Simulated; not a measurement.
Single-point calculation of Zn$_{2}$Br$_{4}$

Zn$_{2}$Br$_{4}$, computed with RHF-MP2, frozen core with 3s3p of Cu, Zn/def2-TZVP.

The geometry comes from this level: r2SCAN-D4/def2-SVP.

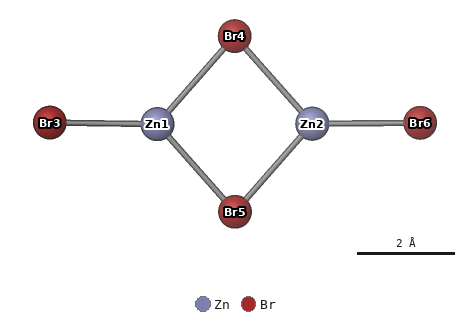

*The input geometry (ball-and-stick view, seen on its broad side; atoms are numbered from 1 in the order of the input). Sticks mark near contacts.*

Bond lengths as drawn: Br–Zn 2.24 to 2.44 Å.

**Input**
```yaml
crystal:
  periodic: [false, false, false]
  atoms:
    - {symbol: Zn, position_ang: [1.240042, 0.665185, -0.782703]}
    - {symbol: Zn, position_ang: [-1.223005, -0.682847, 0.794023]}
    - {symbol: Br, position_ang: [2.907636, 1.646538, -1.914779]}
    - {symbol: Br, position_ang: [-0.458115, 1.623262, 0.677600]}
    - {symbol: Br, position_ang: [0.508807, -1.649290, -0.620870]}
    - {symbol: Br, position_ang: [-2.975364, -1.602848, 1.846729]}
basis:
  gaussian: {orbitals: def2-TZVP, initial_orbitals: start.molden}
correlation: {method: mp2, frozen_orbitals: {Br: 9, Zn: 9}}
scf: {omitted_lower_state_checks: [starts]}
output: {orbitals: {seedname: orbitals}}
```

Command:
```bash
dft run in.yaml --threads 4 --pin off --events-out ev --progress --plain --max-ram 8704MiB
```

**What the program printed**
```
Functional definition: HF
  name "HF"
  cite "Fock, Z. Phys. 61, 126 (1930) doi:10.1007/BF01340294"
  parent pbe
  exchange = exact_x
  correlation = 0
these checks for a lower state are left out or cut short: starts
2114 factors; integrals over basis functions are off by at most 9.1e-4 eV
mean field evaluation 1: about -376754.3296 eV, gradient 5.6e1 eV
mean field evaluation 2: about -376756.3928 eV, gradient 2.7e0 eV
mean field evaluation 4: about -376757.1589 eV, gradient 2.5e0 eV
mean field evaluation 8: about -376757.1807 eV, gradient 1.0e-3 eV
mean field -376757.18067934 eV, -13845.5710147764 hartree, gradient 1.6e-6 eV, S^2 0.000000; 0 other end points of the search recorded, 0 dependent functions left out
54 core orbitals not correlated: weight in the atoms' cores, before any rotation towards them, 1.000 or more for the frozen orbitals, at most 0.000 for the correlated occupied ones
reference -376757.18067934 eV, -13845.5710147764 hartree; 46, 46 occupied and 188, 188 virtual orbitals, 2114 factors
second order -52.13731380 eV of doubles, -0.00000000 eV of singles
Total energy: -376809.31799313 eV, -13847.4870257185 hartree
Checks for a lower state left out: starts
```

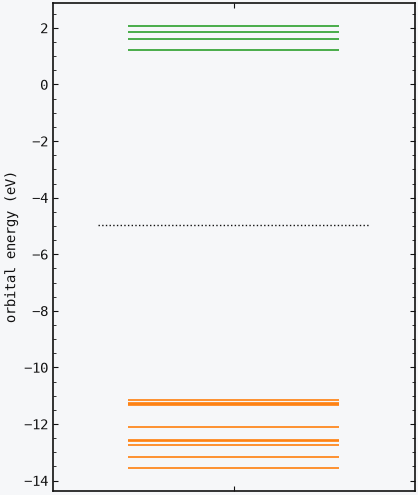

*Orbital energies near the frontier; the dotted line parts filled from empty levels, and levels within 0.02 eV of each other stand side by side.*

Highest filled −11.15 eV, lowest empty 1.22 eV, 12.37 eV apart.

**Results in brief**

```csv
quantity,value
outcome,converged
total energy,−376809.3180 eV
mean-field energy,−376757.1807 eV
SCF solution under orbital rotations,stable
HOMO,−11.15 eV
LUMO,1.22 eV
hardware,"4 threads of Arm Neoverse V1, 23 GiB of memory available, shared host"
wall time,21 s (CPU time 79 s)
peak memory,1.3 GiB
```
